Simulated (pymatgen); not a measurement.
# Ag₃Au seen with X-rays and with neutrons

Ag₃Au, tetragonal, space group I4/mmm (No. 139), with a = 4.119 Å and c = 8.195 Å (computed by DFT). Both patterns were computed from this one structure by kinematic theory, for X-rays of 0.7749 Å and neutrons of 1.5402 Å (nuclear scattering alone). The axis d doesn’t depend on the wavelength, so lines of the same planes stand at the same place.

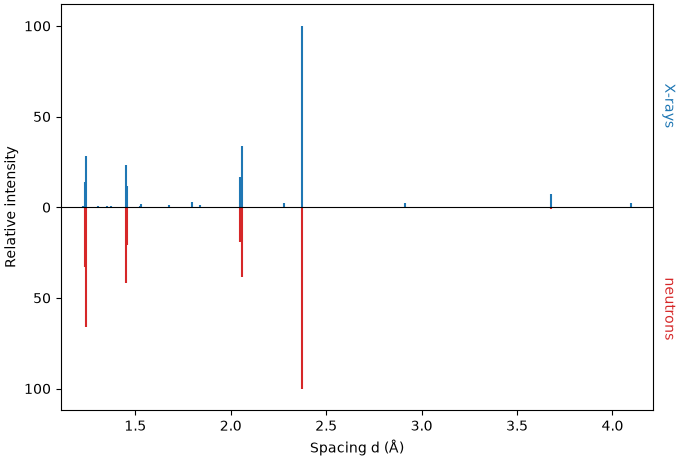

(112), at d = 2.374 Å, is the strongest line with both in the range shown. (312) goes from 28 % with X-rays to 66 % with neutrons. X-rays scatter from electrons, so Au with 79 of them outweighs Ag with 47, and the atoms' scattering falls off towards small d. Neutrons scatter from nuclei, without such a fall-off, and with scattering lengths that have nothing to do with the number of electrons: 7.6 fm for Au and 5.9 fm for Ag. Both patterns are scaled to their strongest line in the range shown; lines under about 0.5 % are missing. The run says nothing on whether this crystal structure is the stable one.

Run times and hardware (pymatgen, Ag3Au), all on 1 thread of Arm Neoverse V1, shared host:

| run | wall time |
| --- | --- |
| X-ray powder pattern | 1.6 s |
| neutron powder pattern | 1.6 s |
